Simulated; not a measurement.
**CBrFI2: inputs that go wrong**

Aim: try 3 inputs for CBrFI2 as typed, read how each ends, and find what has to change.

The runs use an electronic-structure code, Gaussian basis; the settings change from run to run.

**1. The relaxed structure**

An earlier PBE0-D4 in a triple-zeta def2 set relaxation fixed the geometry. I takes a core potential in def2 sets; no spin-orbit term is included.

5 atoms, charge 0, spin multiplicity 1.

Atoms are counted from 1 here; the program's logs count them from 0.

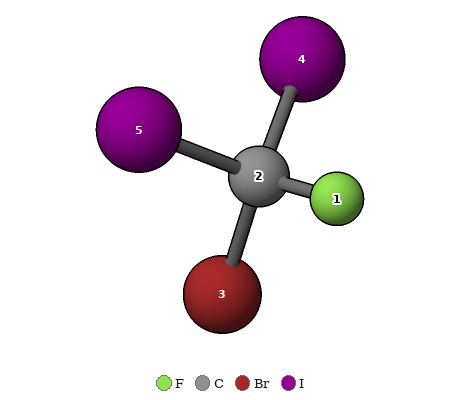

The structure; fluorine green, carbon grey, bromine red, iodine purple; atoms are numbered from 1 in the order of the file.

Geometry (Å):

```mol
CBrFI2
  3D, bonds by distance, orders not assigned

  5  4  0  0  0  0  0  0  0  0999 V2000
    1.1666   -0.8814    0.1833 F   0  0
    0.0956   -0.0966    0.0400 C   0  0
   -0.9671   -0.2291    1.6499 Br  0  0
   -1.0219   -0.7891   -1.6625 I   0  0
    0.7767    1.9227   -0.2522 I   0  0
  1  2  8  0
  2  3  8  0
  2  4  8  0
  2  5  8  0
M  END
```

**2. Attempt 1**

Contents of in.yaml:

```yaml
crystal:
  periodic: [true, true, true]
  atoms:
    - {symbol: F, position_ang: [1.166560, -0.881388, 0.183294]}
    - {symbol: C, position_ang: [0.095599, -0.096634, 0.040018]}
    - {symbol: Br, position_ang: [-0.967052, -0.229126, 1.649941]}
    - {symbol: I, position_ang: [-1.021865, -0.789130, -1.662500]}
    - {symbol: I, position_ang: [0.776658, 1.922678, -0.252152]}
basis:
  gaussian: {orbitals: def2-TZVPP}
hamiltonian: {xc: {name: B3LYP5}}
output: {forces: true}
```

On the command line:

```
> dft run in.yaml --threads 4 --pin off --events-out ev --progress --plain --max-ram 10444MiB
```

Output:

```text
Error: YAML parse error: error: line 2 column 3: crystal: missing field `lattice` (a structure is typed as `lattice` and `atoms`, a molecule's as `atoms` in Å alone, or read from a run's directory, `checkpoint`)
 --> <input>:2:3
  |
1 | crystal:
2 |   periodic: [true, true, true]
  |   ^ crystal: missing field `lattice` (a structure is typed as `lattice` and `atoms`, a molecule's as `atoms` in Å alone, or read from a run's directory, `checkpoint`)
3 |   atoms:
4 |     - {symbol: F, position_ang: [1.166560, -0.881388, 0.183294]}
  |
```

Run time: 0.05 s. Hardware: 4 threads of AMD EPYC 9R45, shared host.

**Diagnosis.** Refused before any calculation. The molecule is marked periodic without a cell. Fix: set periodic to false, or give a lattice.

**3. Attempt 2**

Contents of in.yaml:

```yaml
crystal:
  periodic: [false, false, false]
  atoms:
    - {symbol: F, position_ang: [1.166560, -0.881388, 0.183294]}
    - {symbol: C, position_ang: [0.095599, -0.096634, 0.040018]}
    - {symbol: Br, position_ang: [-0.967052, -0.229126, 1.649941]}
    - {symbol: I, position_ang: [-1.021865, -0.789130, -1.662500]}
    - {symbol: I, position_ang: [1.216560, -0.881388, 0.183294]}
basis:
  gaussian: {orbitals: def2-TZVP}
hamiltonian: {xc: {name: wB97X}}
```

Same command.

Output:

```text
Functional definition: wB97X
  name "wB97X"
  cite "Chai & Head-Gordon, J. Chem. Phys. 128, 084106 (2008) doi:10.1063/1.2834918"
  cite "Becke, J. Chem. Phys. 107, 8554 (1997) doi:10.1063/1.475007"
  parameter omega = 0.3/bohr
  parameter cx = 0.157706
  parameter cx1 = 0.726479
  parameter cx2 = 1.04760
  parameter cx3 = -5.70635
  parameter cx4 = 13.2794
  parameter css1 = -4.33879
  parameter css2 = 18.2308
  parameter css3 = -31.7430
  parameter css4 = 17.2901
  parameter cos1 = 2.37031
  parameter cos2 = -11.3995
  parameter cos3 = 6.58405
  parameter cos4 = -3.78132
  # The coefficients of nought are those of the uniform gas.
  exchange = spin_sum(e_x_unif_sr(omega)*poly(b97_u_x, 1 - cx, cx1, cx2, cx3, cx4)) + cx*exact_x_sr(omega)
      + exact_x_lr(omega)
  correlation = spin_sum(e_c_pw_same_spin*poly(b97_u_same, 1, css1, css2, css3, css4))
      + integral(e_c_pw_opposite_spin*poly(b97_u_opposite, 1, cos1, cos2, cos3, cos4))
1522 factors; their error is unknown
245 factors; integrals over basis functions are off by at most 4.5e-5 eV
mean field evaluation 1: about -30587.2463 eV, gradient 3.8e2 eV
mean field evaluation 2: about -27939.9272 eV, gradient 1.3e3 eV
mean field evaluation 4: about -30536.6511 eV, gradient 3.7e2 eV
mean field evaluation 8: about -30736.8485 eV, gradient 3.9e0 eV
mean field evaluation 16: about -30737.1419 eV, gradient 2.3e0 eV
mean field evaluation 32: about -30737.1570 eV, gradient 1.2e-3 eV
a density is far from that of the atoms, so the factors are made again for it
1861 factors; integrals over basis functions are off by at most 6.0e-4 eV
266 factors; integrals over basis functions are off by at most 3.8e-5 eV
mean field -30737.15777681 eV, -1129.5697139038 hartree, gradient 2.5e-5 eV, S^2 0.000000; 0 other end points of the search recorded, 0 dependent functions left out
reference -30737.15775119 eV, -1129.5697129625 hartree; 50, 50 occupied and 160, 160 virtual orbitals, 1861 factors
Total energy: -30737.15775119 eV, -1129.5697129625 hartree
```

Wall time 34 s (4 threads of AMD EPYC 9R45, shared host); peak memory 1.2 GiB.

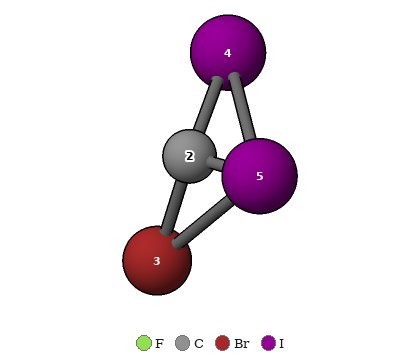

The geometry of this input.

**Diagnosis.** It ended without an error, which proves nothing about the input. One atom was put on top of another. The shortest distance is 0.05 Å (F1–I5), against 1.34 Å in the relaxed molecule. Its energy is no property of the relaxed molecule. Cure: restore the atom's position.

**4. Attempt 3**

Contents of in.yaml:

```yaml
crystal:
  periodic: [false, false, false]
  atoms:
    - {symbol: F, position_ang: [0.726906, -0.623401, 0.179367]}
    - {symbol: C, position_ang: [0.123271, -0.079026, 0.118673]}
    - {symbol: Br, position_ang: [-0.563094, -0.111909, 1.002062]}
    - {symbol: I, position_ang: [-0.621811, -0.529393, -0.959516]}
    - {symbol: I, position_ang: [0.501699, 1.099408, -0.147171]}
basis:
  gaussian: {orbitals: def2-SVPD}
magnetization: {spin_polarized: true, initial_magnetization: 0}
hamiltonian: {xc: {name: HSE06}, dispersion: d3bj}
scf: {lower_state_search: full}
output: {forces: true}
```

Same command.

Output:

```text
Functional definition: HSE06
  name "HSE06"
  cite "Heyd, Scuseria & Ernzerhof, J. Chem. Phys. 118, 8207 (2003) doi:10.1063/1.1564060"
  cite "Krukau, Vydrov, Izmaylov & Scuseria, J. Chem. Phys. 125, 224106 (2006) doi:10.1063/1.2404663"
  cite "Heyd & Scuseria, J. Chem. Phys. 120, 7274 (2004) doi:10.1063/1.1668634"
  cite "Ernzerhof & Perdew, J. Chem. Phys. 109, 3313 (1998) doi:10.1063/1.476928"
  cite "Perdew, Burke & Ernzerhof, Phys. Rev. Lett. 77, 3865 (1996) doi:10.1103/PhysRevLett.77.3865"
  parent pbe
  parameter a = 0.25
  parameter omega = 0.11/bohr
  # The whole range is PBE's own exchange, as in plane waves. The composition of these papers is wPBEh.
  exchange = pbe_x - a*pbe_x_sr(omega) + a*exact_x_sr(omega)
  correlation = pbe_c
1700 factors; integrals over basis functions are off by at most 5.4e-4 eV
81 factors; integrals over basis functions are off by at most 1.8e-5 eV
mean field evaluation 1: about -89839.1486 eV, gradient 7.6e1 eV
mean field evaluation 2: about -89839.9629 eV, gradient 7.6e1 eV
mean field evaluation 4: about -89854.7448 eV, gradient 1.6e1 eV
mean field evaluation 8: about -89855.8628 eV, gradient 3.4e-1 eV
mean field evaluation 16: about -89855.8884 eV, gradient 1.8e-4 eV
mean field -89855.88844064 eV, -3302.1429936847 hartree, gradient 3.9e-5 eV, S^2 0.000000; 0 other end points of the search recorded, 0 dependent functions left out
the calculation of the forces begins
reference -89855.88849037 eV, -3302.1429955125 hartree; 50, 50 occupied and 104, 104 virtual orbitals, 1700 factors
Total energy: -89856.09279302 eV, -3302.1505034961 hartree
Atom 0 at     0.726906    -0.623401     0.179367 Å, force   147.559795  -126.414270    16.107676 eV/Å
Atom 1 at     0.123271    -0.079026     0.118673 Å, force   -41.341770    30.198284   -43.550103 eV/Å
Atom 2 at    -0.563094    -0.111909     1.002062 Å, force  -102.928087    -6.649194   143.059897 eV/Å
Atom 3 at    -0.621811    -0.529393    -0.959516 Å, force   -56.415818   -39.062513   -86.296703 eV/Å
Atom 4 at     0.501699     1.099408    -0.147171 Å, force    53.125879   141.927692   -29.320767 eV/Å
Dipole moment:     0.046937    -0.193308     0.027299 e Å
```

Run time: 3.6 s. Hardware: 4 threads of AMD EPYC 9R45, shared host; peak memory 0.89 GiB.

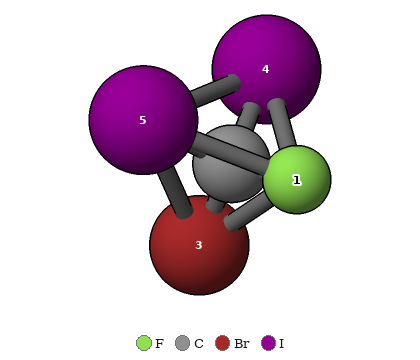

The geometry of this input.

Diagnosis: It ended without an error, which proves nothing about the input. The geometry is squeezed well below its size. The shortest distance is 0.82 Å (F1–C2), against 1.34 Å in the relaxed molecule. Its coordinates are also moved off the relaxed structure. Its energy is no property of the relaxed molecule. Fix: use the relaxed coordinates.

**5. Summary**

```
attempt              level      ended                                           cause    time
      1  B3LYP5/def2-TZVPP    refused  the molecule is marked periodic without a cell  0.05 s
      2    wB97X/def2-TZVP  converged              one atom was put on top of another    34 s
      3    HSE06/def2-SVPD  converged    the geometry is squeezed well below its size   3.6 s
```

1 refused, 2 converged. A refusal costs next to no computing time. The dangerous case is the input that converges on a wrong geometry, charge, spin, basis or grid: often only a look at the input shows it.
